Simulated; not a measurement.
# CsI: phonon dispersion

CsI (space group Pm3̄m, No. 221), with a = 4.507 Å. Frequencies computed with PBEsol by linear response on a 4 × 4 × 4 mesh of wavevectors, at the computed lattice constants.

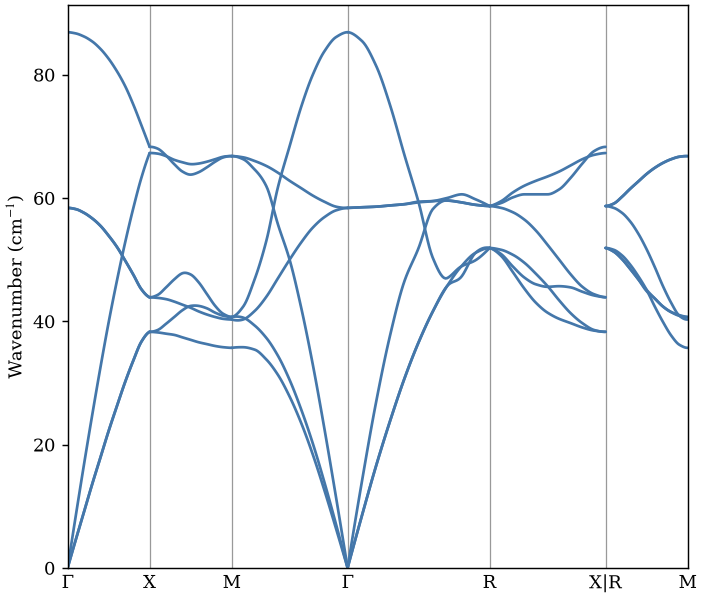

**What is the highest frequency on the path, in cm⁻¹ and in THz?** 86.9 cm⁻¹, which is 2.61 THz.

**What do the slopes of the acoustic branches at Γ tell?** The slopes of the acoustic branches next to Γ give speeds of sound towards X of 1.2 km/s for the two transverse waves and 2.3 km/s for the longitudinal one.

**Which of the acoustic branches coincide along a line from Γ?** Along Γ–X, for example, the two lowest branches coincide: they are the transverse acoustic pair, which reaches 38.3 cm⁻¹ at X.

**How many atoms does the primitive cell hold, judging by the number of branches?** Two: there are 6 branches, three for each atom.

The LO–TO splitting is included. It puts the highest mode at Γ, approached from X, at 86.9 cm⁻¹; without it all modes there would lie at 58.4 cm⁻¹ or below.

Run time: 3.5 min on 4 threads of Arm Neoverse V1, shared host (DFPT phonons, PBEsol, CsI, 2 atoms, k-mesh 8×8×8, cutoff 420 eV, q-mesh 4×4×4).
